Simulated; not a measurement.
## GaP: what the settings do to the optical spectrum

Settings are changed, step by step, from a base run on GaP.

Method: DFT, PBE, plane-wave PAW, default files, scalar-relativistic, independent-particle optical response without local fields.

## (1) The starting structure

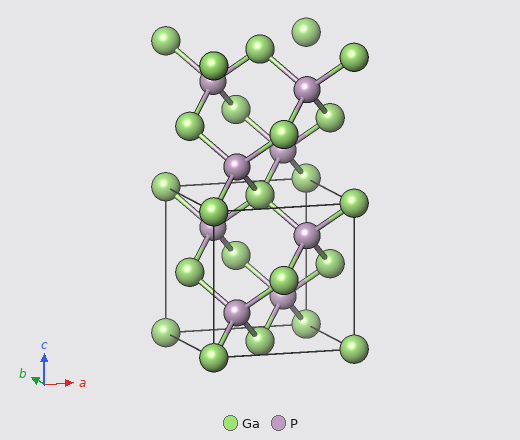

The cell as given, slightly off an axis (gallium green, phosphorus pink). 1×1×2 cells are drawn. This picture shows the conventional cell, with its axes. Bonds to atoms that aren't drawn are left out. Some periodic images of atoms are drawn too.

## (2) Spectrum

The spectrum is a sum over vertical transitions between filled and empty bands at the fixed density, so many empty bands are needed.

input.yaml

```yaml
crystal:
  lattice:
    - [0.0, 2.72525, 2.72525]
    - [2.72525, 0.0, 2.72525]
    - [2.72525, 2.72525, 0.0]
  atoms:
    - { symbol: Ga, position: [0.0, 0.0, 0.0] }
    - { symbol: P, position: [0.75, 0.75, 0.75] }
kpoints:
  mp_grid: { grid: [7, 7, 7] }
scf:
  occupations: { method: fixed }
hamiltonian:
  xc: pbe
  pseudopotentials: { kind: paw }
output:
  optics:
    e_range: [0, 20]
    de: 0.05
    sigma: 0.1
    nscf_kmesh: { grid: [10, 10, 10] }
    bands: { spectra_wanted_up_to: 20 }
```

Started as:

```
dft run input.yaml --threads 4 --pin off --max-ram 8192MiB --backend cpu --events-out ev --progress --plain --runs-dir out
```

Numbers of over 12 decimals in the logs are rounded to 6 here.

What it wrote:

```text
[...]
Crystal: 2 atoms, lattice volume = 40.481 Å³
Basis set: ecut = 420 eV, 749 PW (Γ)
Bands: 13, of which v1, the nominal top of the filled ones, is band 9 counted from 1 (8 counted from 0)
[...]
Space group: F-43m (ITA 216), of the structure as read, at distance tolerance 3.4e-5 Å
k-points: 20 of 343 (time reversal used)
[...]
preconditioner: auto → none  [insulator: Δε(μ)=1.580 eV  Ē_g=15.508 eV  n_scr=14 (ndim 8)  ℏωp=24.8 eV  f_vac=0.011  ε∞_Penn≈3.5]
[...]
SCF 1 converged in 9 iterations: F = -4539.544212 eV  dr2 = 7.62e-12
[...]
SCF converged after 9 iterations
Free energy (F): -4539.544212 eV
[...]
Fermi energy:    7.087828 eV
[...]
(head of the table of spectra)
# eps_inf(xx yy zz) = 10.893423 10.893423 10.893423
# eps_inf_bands = all
# eps_inf_summed_bands(xx yy zz) = 10.846811 10.846811 10.846811
# eps_inf_completed(xx yy zz) = 10.893423 10.893423 10.893423
# k_sum = mesh_cells
# eps2_relative_error = 0.0027
# eps_inf_relative_error = 0.0037
# f_sum_n_eff(xx yy zz) = 8.716973 8.716973 8.716973 of n_electrons = 18.000000
# f_sum_n_eff_momentum_only(xx yy zz) = 8.952611 8.952611 8.952611
# n_bands = 30
# n_bands_set_by = photon_energy
# valid_up_to_ev = 29.195713
# evaluated_top_ev = 47.800000
# all_electron_strengths = true
# band_completion = completed
# lanczos_steps = 7
# wanted_up_to_ev = 20.000000
# change_inside_cells = 0.0002 (estimated)
```

Wall time 6.7 s (4 threads of Arm Neoverse V2, shared host); peak memory 0.57 GiB; 25 s of CPU time.

Read-outs, printed or worked out from the files:

| Quantity | Value |
| --- | --- |
| electronic dielectric constant ε∞, mean over x, y and z (by symmetry where fewer were run) | 10.89 |
| absorption onset, first axis (α over 10⁴ cm⁻¹, or the direct gap if that lies higher) | 1.905 eV |
| main peak of Im epsilon, first axis | 4.479 eV |
| centre of weight of the strongest loss peak in the window | 15.98 eV |
| photocurrent from vertical transitions in a film 500 nm thick on a perfect mirror (two passes), AM1.5G, no front reflection, all carriers collected | 16.68 mA/cm² |
| least direct gap on the mesh | 1.828 eV |
| bands summed | 30 |
| spectra valid up to | 29.20 eV |
| program's estimate of the k-sum error in Im epsilon | 0.27 % |
| electrons in the f-sum | 8.717 |

The Im ε, any direction has structure finer than the step of the table below, so its rows give means over 2 eV, whole bins alone (the curve runs from 0 to 20 eV). Peaks (eV: height): 4.5: 41.8.

Table of Im ε, any direction by photon energy; means over each step:

| photon energy (eV) | Im ε, any direction |
| --- | --- |
| 2 | 2.26 |
| 4 | 18.7 |
| 6 | 9.55 |
| 8 | 2.95 |
| 10 | 1.42 |
| 12 | 0.628 |
| 14 | 0.322 |
| 16 | 0.198 |
| 18 | 0.215 |

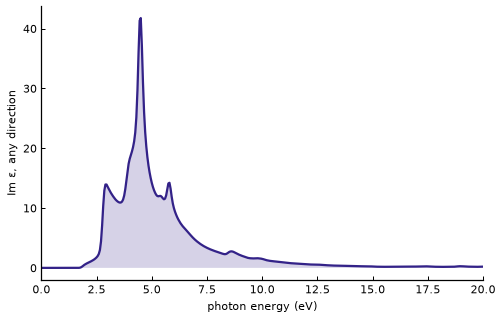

Im ε, any direction, plotted against photon energy.

## (3) Spin-orbit coupling

Spin-orbit coupling splits p, d and f bands, most on heavy atoms, and doubles the states to solve for.

This step: DFT, PBE, plane-wave PAW, default files, with spin-orbit coupling, independent-particle optical response without local fields.

input.yaml: that of step 2 with these lines changed.

```diff
@@ -14,3 +14,6 @@
   xc: pbe
-  pseudopotentials: { kind: paw }
+  pseudopotentials: { kind: paw_fr }
+magnetization:
+  noncollinear: true
+  spin_orbit: true
 output:
```

What it wrote:

```text
[...]
Crystal: 2 atoms, lattice volume = 40.481 Å³
Basis set: ecut = 420 eV, 749 PW (Γ)
Bands: 26, of which v1, the nominal top of the filled ones, is band 18 counted from 1 (17 counted from 0)
[...]
k-points: 20 of 343 (time reversal used)
[...]
SCF 1 converged in 9 iterations: F = -4539.628155 eV  dr2 = 1.89e-12
[...]
SCF converged after 9 iterations
Magnetization: |M| = 0.0000 μB,  M = (+0.0000, +0.0000, +0.0000) μB
[...]
Free energy (F): -4539.628155 eV
[...]
Fermi energy:    7.115325 eV
[...]
(head of the table of spectra)
# eps_inf(xx yy zz) = 10.894406 10.894406 10.894406
# eps_inf_bands = all
# eps_inf_summed_bands(xx yy zz) = 10.847793 10.847793 10.847793
# eps_inf_completed(xx yy zz) = 10.894406 10.894406 10.894406
# k_sum = mesh_cells
# eps2_relative_error = 0.0027
# eps_inf_relative_error = 0.0037
# f_sum_n_eff(xx yy zz) = 8.717307 8.717307 8.717307 of n_electrons = 18.000000
# f_sum_n_eff_momentum_only(xx yy zz) = 8.952691 8.952691 8.952691
# n_bands = 60
# n_bands_set_by = photon_energy
# valid_up_to_ev = 29.168336
# evaluated_top_ev = 48.000000
# all_electron_strengths = true
# band_completion = completed
# lanczos_steps = 7
# wanted_up_to_ev = 20.000000
# change_inside_cells = 0.0002 (estimated)
```

It took 42 s on 4 threads; peak memory 1.1 GiB.

This step gave:

```
main peak of Im epsilon, first axis                                                                                                                 : 4.480 eV
centre of weight of the strongest loss peak in the window                                                                                           : 15.96 eV
photocurrent from vertical transitions in a film 500 nm thick on a perfect mirror (two passes), AM1.5G, no front reflection, all carriers collected : 16.93 mA/cm²
least direct gap on the mesh                                                                                                                        : 1.801 eV
bands summed                                                                                                                                        : 60
spectra valid up to                                                                                                                                 : 29.17 eV
```

The Im ε has structure finer than the step of the table below, so its rows give means over 1 eV, whole bins alone (the curve runs from 0 to 20 eV). Peaks (eV: height): base run 4.5: 41.8; spin-orbit coupling 4.5: 41.7.

The runs together. Im ε against photon energy; means over each step:

| photon energy (eV) | base run | spin-orbit coupling |
| --- | --- | --- |
| 1 | 0 | 0 |
| 2 | 0.645 | 0.648 |
| 3 | 9.91 | 9.91 |
| 4 | 19.8 | 19.8 |
| 5 | 17.8 | 17.8 |
| 6 | 10.1 | 10.1 |
| 7 | 4.71 | 4.71 |
| 8 | 2.70 | 2.70 |
| 9 | 2.17 | 2.17 |
| 10 | 1.42 | 1.42 |
| 11 | 0.905 | 0.905 |
| 12 | 0.611 | 0.611 |
| 13 | 0.437 | 0.437 |
| 14 | 0.323 | 0.323 |
| 15 | 0.225 | 0.225 |
| 16 | 0.191 | 0.193 |
| 17 | 0.232 | 0.227 |
| 18 | 0.192 | 0.195 |
| 19 | 0.226 | 0.224 |

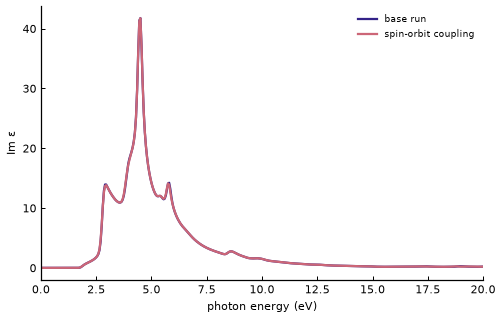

Im ε, plotted against photon energy.

ε∞ stays at 10.9, the least direct gap goes from 1.83 to 1.80 eV, the onset hardly moves (1.905 to 1.905 eV) and the main peak stays at 4.48 eV, at 6.3 times the base run's time.

## (4) Static response with local fields, r2SCAN

A static field by perturbation theory: the induced potential is included, and the Born charges come with it.

This step: DFT, r2SCAN, plane-wave PAW, default files, scalar-relativistic, static field response by perturbation theory with local fields.

input.yaml, the sections that differ from step 3:

```yaml
hamiltonian:
  xc: r2scan
  pseudopotentials: { kind: paw }
dielectric: {}
# crystal, kpoints, scf: as in step 3
# magnetization: removed
# output: removed
```

What it wrote:

```text
[...]
Crystal: 2 atoms, lattice volume = 40.481 Å³
Basis set: ecut = 500 eV, 965 PW (Γ), exchange–correlation on 120×120×120 points (64 copies of the dense FFT grid, shifted against one another)
Bands: 13, of which v1, the nominal top of the filled ones, is band 9 counted from 1 (8 counted from 0)
[...]
k-points: 64 of 343 (irreducible under 4 space group operations, time reversal used)
[...]
SCF 1 converged in 8 iterations: F = -4550.479722 eV  dr2 = 2.19e-11
[...]
DFPT response loops at Γ: preconditioner auto → none (the input reference at scf.mixing.eps_inf says where Resta's filter doesn't serve); β = 0.50; Broyden in place of MSR1
[...]
Bands: 10, of which v1, the nominal top of the filled ones, is band 9 counted from 1 (8 counted from 0)
k-points: 60 of 512 (irreducible under 6 space group operations, time reversal used)
[...]
SCF 1 converged in 4 iterations: F = -4550.482297 eV  dr2 = 1.42e-8
[...]
SCF converged after 8 iterations
Free energy (F): -4550.479722 eV
[...]
Fermi energy:    6.901215 eV
[...]
ε∞ (high-frequency dielectric tensor):
[...]
solved inside a basis spanned on kpoints, on 8×8×8 k-points, its susceptibility summed on 12×12×12: ε∞ is read to err by 2.8e-2, Z* by 1.4e-2 e (field_mesh: kpoints solves on kpoints); Z* is corrected for what the basis lacks
```

Run time: 20 s. Hardware: 4 threads; peak memory 0.76 GiB; 76 s of CPU time.

Read-outs, printed or worked out from the files:

| Quantity | Value |
| --- | --- |
| electronic dielectric constant ε∞, mean over x, y and z (by symmetry where fewer were run) | 9.361 |

ε∞ with local fields:

```
9.36 0.00 0.00
0.00 9.36 0.00
0.00 0.00 9.36
```

Diagonal elements. Born, by row:

| atom | Z*xx (e) | Z*yy (e) | Z*zz (e) |
| --- | --- | --- | --- |
| Ga1 | 2.147 | 2.147 | 2.147 |
| P2 | -2.147 | -2.147 | -2.147 |

The ε∞ with local fields is isotropic, 9.36.

## (5) Norm-conserving files

Norm-conserving potentials need a higher cutoff and treat the core region otherwise than PAW, so they check the potentials.

This step: DFT, PBE, plane waves, norm-conserving files, scalar-relativistic, independent-particle optical response without local fields.

input.yaml, the sections that differ from step 4:

```yaml
hamiltonian:
  xc: pbe
  pseudopotentials: { kind: nc }
output:
  optics:
    e_range: [0, 20]
    de: 0.05
    sigma: 0.1
    nscf_kmesh: { grid: [10, 10, 10] }
    bands: { spectra_wanted_up_to: 20 }
# crystal, kpoints, scf: as in step 4
# dielectric: removed
```

What it wrote:

```text
[...]
Crystal: 2 atoms, lattice volume = 40.481 Å³
Basis set: ecut = 1088.45545 eV, 3287 PW (Γ)
Bands: 13, of which v1, the nominal top of the filled ones, is band 9 counted from 1 (8 counted from 0)
[...]
k-points: 20 of 343 (time reversal used)
[...]
SCF 1 converged in 8 iterations: F = -2270.207802 eV  dr2 = 4.37e-9
[...]
SCF converged after 8 iterations
Free energy (F): -2270.207802 eV
[...]
Fermi energy:    7.614543 eV
[...]
(head of the table of spectra)
# eps_inf(xx yy zz) = 10.947560 10.947560 10.947560
# eps_inf_bands = all
# eps_inf_summed_bands(xx yy zz) = 10.879340 10.879340 10.879340
# eps_inf_completed(xx yy zz) = 10.947560 10.947560 10.947560
# k_sum = mesh_cells
# eps2_relative_error = 0.0029
# eps_inf_relative_error = 0.0037
# f_sum_n_eff(xx yy zz) = 9.425233 9.425233 9.425233 of n_electrons = 18.000000
# f_sum_n_eff_momentum_only(xx yy zz) = 9.174874 9.174874 9.174874
# n_bands = 30
# n_bands_set_by = photon_energy
# valid_up_to_ev = 29.241162
# evaluated_top_ev = 47.900000
# band_completion = completed
# lanczos_steps = 12
# wanted_up_to_ev = 20.000000
# change_inside_cells = 0.0003 (estimated)
```

It took 11 s on 4 threads; peak memory 0.69 GiB; 42 s of CPU time.

Numbers from this step:

```
electronic dielectric constant ε∞, mean over x, y and z (by symmetry where fewer were run)                                                          : 10.95
absorption onset, first axis (α over 10⁴ cm⁻¹, or the direct gap if that lies higher)                                                               : 1.892 eV
main peak of Im epsilon, first axis                                                                                                                 : 4.478 eV
centre of weight of the strongest loss peak in the window                                                                                           : 15.58 eV
photocurrent from vertical transitions in a film 500 nm thick on a perfect mirror (two passes), AM1.5G, no front reflection, all carriers collected : 16.98 mA/cm²
least direct gap on the mesh                                                                                                                        : 1.816 eV
bands summed                                                                                                                                        : 30
spectra valid up to                                                                                                                                 : 29.24 eV
program's estimate of the k-sum error in Im epsilon                                                                                                 : 0.29 %
electrons in the f-sum                                                                                                                              : 9.425
```

The Im ε has structure finer than the step of the table below, so its rows give means over 2 eV, whole bins alone (the curve runs from 0 to 20 eV). Peaks (eV: height): base run 4.5: 41.8; norm-conserving files 4.5: 41.6.

The runs together. The Im ε by photon energy; means over each step:

| photon energy (eV) | base run | norm-conserving files |
| --- | --- | --- |
| 2 | 2.26 | 2.30 |
| 4 | 18.7 | 18.7 |
| 6 | 9.55 | 9.55 |
| 8 | 2.95 | 2.97 |
| 10 | 1.42 | 1.43 |
| 12 | 0.628 | 0.634 |
| 14 | 0.322 | 0.326 |
| 16 | 0.198 | 0.206 |
| 18 | 0.215 | 0.264 |

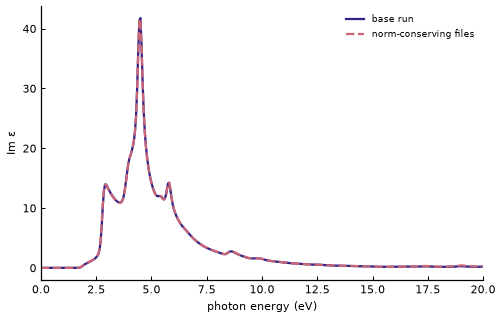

Im ε, plotted against photon energy.

ε∞ stays at 10.9, the least direct gap goes from 1.83 to 1.82 eV, the onset goes from 1.90 to 1.89 eV and the main peak stays at 4.48 eV, at 1.6 times the base run's time.

## (6) Runs side by side

Missteps, static runs and runs along another axis are left out of this table.

Times are for 4 threads of Arm Neoverse V2, shared host. The runs compared:

| no. | run | centre of weight of the strongest loss peak in the window (eV) | least direct gap on the mesh (eV) | electronic dielectric constant ε∞, mean over x, y and z (by symmetry where fewer were run) | absorption onset, first axis (α over 10⁴ cm⁻¹, or the direct gap if that lies higher) (eV) | time | memory (GiB) |
| --- | --- | --- | --- | --- | --- | --- | --- |
| 1 | spectrum | 15.98 | 1.828 | 10.89 | 1.905 | 6.7 s | 0.57 |
| 2 | spin-orbit coupling | 15.96 | 1.801 | 10.89 | 1.905 | 42 s | 1.1 |
| 3 | norm-conserving files | 15.58 | 1.816 | 10.95 | 1.892 | 11 s | 0.69 |

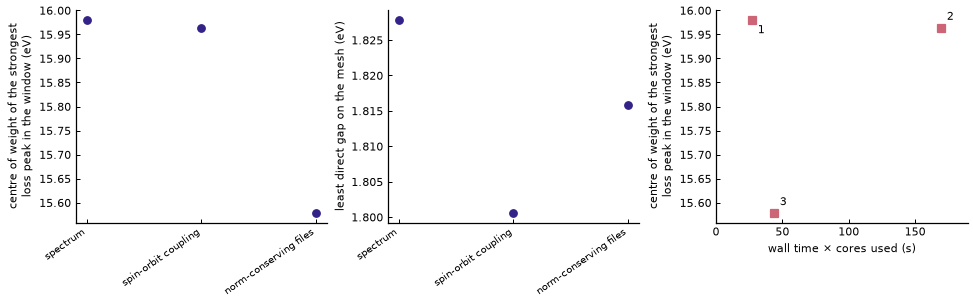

The series as plots; the last panel sets the first result against cost, with the runs numbered as in the table.

## (7) Outcome

```json
{
 "electronic dielectric constant ε∞, mean over x, y and z (by symmetry where fewer were run) (independent particles)": "10.9",
 "absorption onset, first axis (α over 10⁴ cm⁻¹, or the direct gap if that lies higher)": "1.90 eV",
 "main peak of Im epsilon, first axis": "4.48 eV",
 "centre of weight of the strongest loss peak in the window, first axis": "16.0 eV",
 "photocurrent from vertical transitions in a film 500 nm thick on a perfect mirror (two passes), AM1.5G, no front reflection, all carriers collected": "16.7 mA/cm²",
 "electronic dielectric constant ε∞, mean over x, y and z (by symmetry where fewer were run) (static response with local fields, r2SCAN)": "9.36"
}
```

What this shows: ε∞ changes by under 1 % in “norm-conserving files” and “spin-orbit coupling”. The absorption coefficient passes 10⁴ cm⁻¹ at 1.90 eV, inside the visible range. In the base spectrum excitons and phonon-assisted transitions are missing, and so are local fields; PBE gaps are as a rule too small, which pulls the onset down and ε∞ up. In the base run ε includes the program's bounded estimate of what the bands above those summed add.

[Logs are printed without paths, hosts, clocks, repeated set-up lines and the standing remarks that a program may print on its own settings, such as how far it seeks lower states.]

[Hosts, paths, dates, database ids (printed as entryN), source tags and the programs' standing remarks are cut or masked in the printed files.]
